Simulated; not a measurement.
# CuS: the band gap up the ladder of functionals

How large is the gap of the known phase of CuS (Cmcm) with 12 atoms a cell, if it has one, with PBE, r2SCAN? One geometry serves all levels.

Code: an electronic-structure code. PAW datasets, plane waves. Calculated at 0 K for a non-magnetic cell.

## Step 1: Starting point

The cell was relaxed beforehand with r2SCAN.

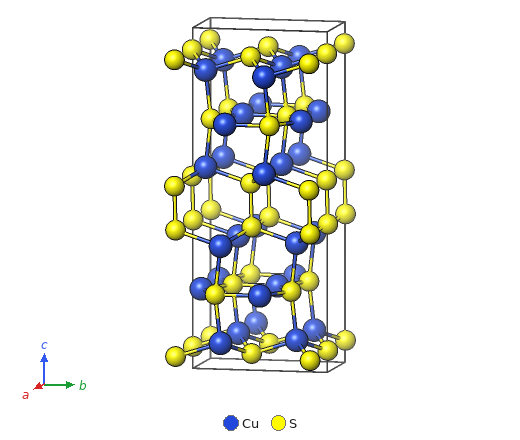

The cell seen slightly off an axis (copper blue, sulfur yellow). 2×1×1 conventional cells are drawn.

Coordinates:

Space group Cmcm (No. 63). a = 3.758 Å, b = 6.554 Å, c = 16.316 Å, α = 90.00°, β = 90.00°, γ = 90.00°
```csv
atom,site,symmetry,x,y,z
Cu,4c,m2m,0.0000,0.3704,0.2500
Cu,8f,m..,0.0000,0.3384,0.6074
S,4c,m2m,0.0000,0.2981,0.7500
S,8f,m..,0.0000,0.0042,0.5644
```

## Step 2: PBE band path

input.yaml reads:

```yaml
crystal:
  lattice:
    - [1.8788668243, -3.2768233362, 0.0]
    - [1.8788668243, 3.2768233362, 0.0]
    - [0.0, 0.0, 16.3162998657]
  atoms:
    - { symbol: Cu, position: [0.6295763113, 0.3704236887, 0.75] }
    - { symbol: Cu, position: [0.3704236887, 0.6295763113, 0.25] }
    - { symbol: Cu, position: [0.6615508292, 0.3384491708, 0.1073593102] }
    - { symbol: Cu, position: [0.3384491708, 0.6615508292, 0.6073593102] }
    - { symbol: Cu, position: [0.3384491708, 0.6615508292, 0.8926406898] }
    - { symbol: Cu, position: [0.6615508292, 0.3384491708, 0.3926406898] }
    - { symbol: S, position: [0.701886762, 0.298113238, 0.25] }
    - { symbol: S, position: [0.298113238, 0.701886762, 0.75] }
    - { symbol: S, position: [0.9958496479, 0.0041503521, 0.064395376] }
    - { symbol: S, position: [0.0041503521, 0.9958496479, 0.564395376] }
    - { symbol: S, position: [0.0041503521, 0.9958496479, 0.935604624] }
    - { symbol: S, position: [0.9958496479, 0.0041503521, 0.435604624] }
kpoints:
  mp_grid: { grid: [12, 12, 2] }
  band_path:
    path:
      - [[0.0, 0.0, 0.0], [-0.5, 0.5, 3.276865800622e-34], [-0.3321913188111, 0.6678086811889, 3.169807346634e-33]]
      - [[0.3321913188111, 0.3321913188111, 5.626215753433e-33], [0.0, 0.0, 0.0], [-6.53371198388e-51, 5.03632463839e-52, 0.5], [0.3321913188111, 0.3321913188111, 0.5]]
      - [[-0.3321913188111, 0.6678086811889, 0.5], [-0.5, 0.5, 0.5], [-0.5, 0.5, 3.276865800622e-34]]
      - [[0.0, 0.0, 0.0], [1.670901671082e-17, 0.5, 4.398011550034e-33], [1.670901671082e-17, 0.5, 0.5], [-6.53371198388e-51, 5.03632463839e-52, 0.5], [-0.5, 0.5, 0.5]]
    npoints: 10
hamiltonian:
  xc: pbe
scf:
  occupations: { method: fermi_dirac, width: 0.02 }
  n_extra_bands: 7
output:
  forces: true
  stress: true
  eigenvalues: true
```

The log of the run:

```text
scf.n_extra_bands = 7 over 75 filled bands (N_el = 150.0): the run solves 82 bands
Engine: dft, x86_64-unknown-linux-gnu
Pseudopotentials: kind: paw
Pseudopotential: Cu, paw, valence charge 19, recommended cutoff 420 eV (normal), Cu.paw
Pseudopotential: S, paw, valence charge 6, recommended cutoff 420 eV (normal), S.paw
Functional definition: PBE
  parameter kappa = 0.804
  parameter beta = 0.06672455060314922
  exchange = pbe_x(kappa = kappa, mu = beta*pi^2/3)
  correlation = pbe_c(beta = beta)
Crystal: 12 atoms, lattice volume = 200.910 Å³
Basis set: ecut = 420 eV, 3923 PW (Γ), exchange–correlation on 54×54×240 points (8 copies of the dense FFT grid, shifted against one another)
Bands: 82, of which v1, the nominal top of the filled ones, is band 75 counted from 1 (74 counted from 0)
Symmetry: 8 space group operations
Space group: Cmcm (ITA 63), of the structure as read, at distance tolerance 5.9e-5 Å
k-points: 86 of 288
Non-local potential: Cu, projectors of the file, l = 0: 3, l = 1: 2, l = 2: 3, l = 3: 1
Non-local potential: S, projectors of the file, l = 0: 2, l = 1: 2, l = 2: 2
PAW form: soft (Blöchl's): semilocal exchange-correlation on the pseudo side does not see the compensation charge
PAW one-centre angular grid: Cu, 590 points (default); XC on 64 Gauss nodes
PAW one-centre angular grid: S, 110 points (default); XC on 64 Gauss nodes
Initial density: superposition of atomic densities (neutral atoms: chi_scale 0, normalization atom), corrected by the library's trained network
Initial wavefunctions: pseudopotential atomic-orbital guess
Functional: x = pbe(κ = 0.804, μ = 0.2195149727645171), c = pbe(β = 0.06672455060314922)
SCF iter   1: F=—  HF=-45165.817577 eV  |F-HF|=—  |Δ(HF+E_count)|=         —  Δρ=8.33e-3  dr2=2.69e-1  ethr=1.77e-3  ⟨swp⟩=6.0  Hψ=28409  notcnv=0
preconditioner: auto → LDOS  [metal: Δε(μ)=0.011 eV  Ē_g=7.159 eV  σ=0.020 eV  W_gap=0.13  n_scr=66 (ndim 8)  ℏωp=26.5 eV  f_vac=0.041  D(μ)=3.40/eV (n_scr^D=8)  β→1.0]
SCF iter   2: F=—  HF=-45165.792212 eV  |F-HF|=—  |Δ(HF+E_count)|=   2.54e-2  Δρ=2.59e-3  dr2=1.36e-2  ethr=1.80e-4  ⟨swp⟩=2.7  Hψ=9155  notcnv=0  defer=165
SCF iter   3: F=—  HF=-45165.795656 eV  |F-HF|=—  |Δ(HF+E_count)|=   3.44e-3  Δρ=3.30e-3  dr2=1.94e-2  ethr=9.05e-6  ⟨swp⟩=3.0  Hψ=13896  notcnv=0  defer=165
SCF iter   4: F=—  HF=-45165.792453 eV  |F-HF|=—  |Δ(HF+E_count)|=   3.20e-3  Δρ=6.74e-4  dr2=5.23e-4  ethr=9.05e-6  ⟨swp⟩=2.0  Hψ=11233  notcnv=0  defer=165
SCF iter   5: F=—  HF=-45165.791240 eV  |F-HF|=—  |Δ(HF+E_count)|=   1.21e-3  Δρ=3.16e-4  dr2=1.53e-4  ethr=3.48e-7  ⟨swp⟩=2.0  Hψ=12845  notcnv=0  defer=165
SCF iter   6: F=—  HF=-45165.791666 eV  |F-HF|=—  |Δ(HF+E_count)|=   4.26e-4  Δρ=6.95e-5  dr2=8.73e-6  ethr=1.02e-7  ⟨swp⟩=2.0  Hψ=9456  notcnv=0  defer=165
SCF iter   7: F=—  HF=-45165.792278 eV  |F-HF|=—  |Δ(HF+E_count)|=   6.12e-4  Δρ=2.45e-5  dr2=7.64e-7  ethr=5.82e-9  ⟨swp⟩=2.0  Hψ=10831  notcnv=0  defer=165
SCF iter   8: F=-45165.792278 eV  HF=-45165.792278 eV  |F-HF|=9.24e-8  |Δ(HF+E_count)|=   3.28e-8  Δρ=7.58e-6  dr2=9.07e-8  ethr=6.67e-11  ⟨swp⟩=8.3  Hψ=30502  notcnv=0
SCF 1 converged in 8 iterations: F = -45165.792278 eV  dr2 = 9.07e-8
NSCF: frozen V_eff on 114 k-points
SCF converged after 8 iterations
Free energy (F): -45165.792278 eV
Harris-Foulkes:  -45165.792278 eV  (|F-HF|=9.24e-8)
Internal energy: -45165.786746 eV  (E = F + TS)
E sigma→0 (E₀):  -45165.789512 eV
Entropy (-TS):   -0.005532 eV (-0.461 meV/atom)
Fermi energy:    9.439617 eV
--- Per-component energies (eV) ---
  E_band       = -2876.231267
  E_kinetic    = 2443.412874
  E_local      = -33513.230211  (includes V_loc(G=0)·N_el)
  E_nonlocal   = 2534.121657
  E_hartree    = 14824.016279
  E_xc         = -1116.732404
  E_vxc        = -1214.002048  (∫ρ·V_xc dr)
  E_paw        = -13597.830449  (= ΣΔE_a)
  E_vpaw       = -2774.598861  (= ΣTr[D̂ρ^β])
  E_aug_tail   = 0.001697  (compensation charges beyond the density's cutoff)
  E_ewald      = -16739.546190
  E_smearing   = -0.005532  (= −TS)
  E_closure    = -0.000000  (closes the sum)
  Σ components = -45165.792278   (vs F -45165.792278, Δ=0.00e0)
--- Forces (eV/Å), atoms counted from 1 ---
  atom   1  Cu     0.00000000    -0.00056230     0.00000000
  atom   2  Cu     0.00000000     0.00056230     0.00000000
  atom   3  Cu     0.00000000     0.00197269     0.00837642
  atom   4  Cu     0.00000000    -0.00197269     0.00837642
  atom   5  Cu     0.00000000    -0.00197269    -0.00837642
  atom   6  Cu     0.00000000     0.00197269    -0.00837642
  atom   7  S      0.00000000    -0.03437587     0.00000000
  atom   8  S      0.00000000     0.03437587     0.00000000
  atom   9  S      0.00000000     0.01500709     0.10743802
  atom  10  S     -0.00000000    -0.01500709     0.10743802
  atom  11  S     -0.00000000    -0.01500709    -0.10743802
  atom  12  S      0.00000000     0.01500709    -0.10743802
  max |Σ_I F_I| component: 1.39e-17 eV/Å
--- Stress (GPa, compression-positive) ---
        2.465629       0.000000       0.000000
        0.000000       2.432038       0.000000
        0.000000       0.000000       2.377415
  P = ⅓ Tr σ = 2.4250 GPa (24.250 kbar)
--- Band table (eV; the first three rows and the last of 86) ---
  k-point 0: bands = ["-102.8267", "-102.8267", "-102.7994", "-102.7994", "-102.7994", "-102.7994", "-60.2989", "-60.2989", "-60.2714", "-60.2714", "-60.2070", "-60.2070", "-60.2070", "-60.2069", "-60.2012", "-60.2012", "-60.2012", "-60.2012", "-60.1528", "-60.1528", "-60.1527", "-60.1527", "-60.0696", "-60.0696", "-6.4299", "-6.4043", "-4.7294", "-4.5921", "-3.1675", "-2.9805", "2.4101", "2.9118", "4.1991", "4.5102", "4.5228", "4.5324", "4.5644", "4.6458", "4.6711", "4.6818", "4.6912", "4.6963", "5.4827", "5.5033", "5.5053", "5.5086", "6.8130", "6.8453", "6.9375", "6.9496", "6.9797", "7.0120", "7.0260", "7.0300", "7.0530", "7.0924", "7.1113", "7.1167", "7.1380", "7.2172", "7.2229", "7.2940", "7.7218", "8.5723", "8.6976", "8.7246", "8.7523", "8.7558", "9.8045", "9.8933", "10.0507", "10.1574", "10.1960", "10.2072", "10.3111", "10.4528", "10.4565", "11.5216", "11.5506", "11.9040", "12.3509", "13.0496"]
  k-point 1: bands = ["-102.8267", "-102.8267", "-102.7994", "-102.7994", "-102.7994", "-102.7994", "-60.2989", "-60.2989", "-60.2714", "-60.2714", "-60.2070", "-60.2070", "-60.2070", "-60.2070", "-60.2012", "-60.2012", "-60.2012", "-60.2012", "-60.1528", "-60.1528", "-60.1527", "-60.1527", "-60.0696", "-60.0696", "-6.4173", "-6.4173", "-4.6637", "-4.6637", "-3.0715", "-3.0715", "2.6289", "2.6289", "4.4688", "4.4688", "4.5289", "4.5289", "4.5456", "4.5456", "4.6712", "4.6712", "4.6766", "4.6766", "5.4941", "5.4941", "5.5059", "5.5059", "6.8267", "6.8267", "6.9495", "6.9495", "6.9979", "6.9979", "7.0394", "7.0394", "7.0785", "7.0785", "7.1258", "7.1258", "7.1466", "7.1466", "7.2227", "7.2227", "8.1090", "8.1090", "8.7258", "8.7258", "8.7382", "8.7382", "9.9044", "9.9044", "9.9796", "9.9796", "10.3633", "10.3633", "10.3780", "10.3780", "11.0016", "11.0016", "11.5569", "11.5569", "12.8386", "12.8386"]
  k-point 2: bands = ["-102.8267", "-102.8267", "-102.7994", "-102.7994", "-102.7994", "-102.7994", "-60.2990", "-60.2990", "-60.2714", "-60.2714", "-60.2070", "-60.2070", "-60.2070", "-60.2070", "-60.2012", "-60.2012", "-60.2012", "-60.2012", "-60.1528", "-60.1527", "-60.1527", "-60.1527", "-60.0696", "-60.0696", "-6.3974", "-6.3731", "-4.6843", "-4.5527", "-3.1267", "-2.9474", "2.4480", "2.9323", "4.1883", "4.4572", "4.4853", "4.4866", "4.5125", "4.5704", "4.6120", "4.6674", "4.6812", "4.7567", "5.4516", "5.4567", "5.5248", "5.5326", "6.7976", "6.8302", "6.9185", "6.9389", "6.9522", "7.0032", "7.0107", "7.0290", "7.0716", "7.0938", "7.1261", "7.1349", "7.1418", "7.2070", "7.2362", "7.4175", "7.6713", "8.3570", "8.5361", "8.6347", "8.6888", "8.7337", "9.4896", "9.6561", "9.7356", "9.9206", "9.9452", "10.0886", "10.0958", "10.3502", "10.5109", "11.8927", "11.8984", "11.9355", "12.6984", "13.3649"]
  k-point 85: bands = ["-102.8267", "-102.8267", "-102.7994", "-102.7994", "-102.7994", "-102.7994", "-60.2995", "-60.2995", "-60.2715", "-60.2715", "-60.2074", "-60.2074", "-60.2074", "-60.2074", "-60.2013", "-60.2013", "-60.2013", "-60.2013", "-60.1527", "-60.1527", "-60.1527", "-60.1527", "-60.0696", "-60.0696", "-5.9034", "-5.9034", "-3.9269", "-3.9269", "-2.4905", "-2.4905", "2.7774", "2.7774", "2.9912", "2.9912", "3.8348", "3.8348", "4.2310", "4.2310", "4.6696", "4.6696", "5.1301", "5.1301", "5.2202", "5.2202", "5.9410", "5.9410", "6.6510", "6.6510", "6.7342", "6.7342", "6.8001", "6.8001", "6.8400", "6.8400", "7.0207", "7.0207", "7.0494", "7.0494", "7.1125", "7.1125", "7.1567", "7.1567", "7.1848", "7.1848", "7.5056", "7.5056", "7.6615", "7.6615", "7.9830", "7.9830", "8.2700", "8.2700", "8.7729", "8.7729", "9.0214", "9.0214", "11.2611", "11.2611", "12.7481", "12.7481", "13.2738", "13.2738"]
```

It took 8.5 s on 1 × NVIDIA H100 80GB HBM3 with 2 threads of AMD EPYC 7R13 (Zen 3), shared host; peak host memory 1.4 GiB.

Near the gap, in eV above the top of the last filled band v; c is the band after it:

```
point    v−1      v      c   c+1
    Γ  -0.23  -0.13   0.01  0.02
    Y  -1.67  -1.33  -1.28  0.54
  C_0  -2.00  -1.67  -1.60  1.09
  Σ_0  -2.00  -1.67  -1.60  1.09
    Z  -0.07  -0.06  -0.06  0.56
  A_0  -2.16  -1.53  -1.53  1.23
  E_0  -2.16  -1.53  -1.53  1.23
    T  -1.66  -1.42  -1.42  0.82
    S  -1.77  -1.39  -1.38  0.89
    R  -1.76  -1.51  -1.51  1.00
```

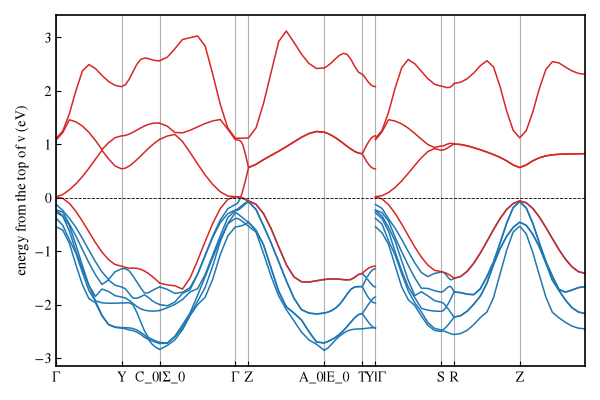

PBE bands near the gap: v and below blue, c and above red.

With PBE the last filled band overlaps the next by 1.71 eV, so there is no gap.

(Part 1 of 2 ends here.)
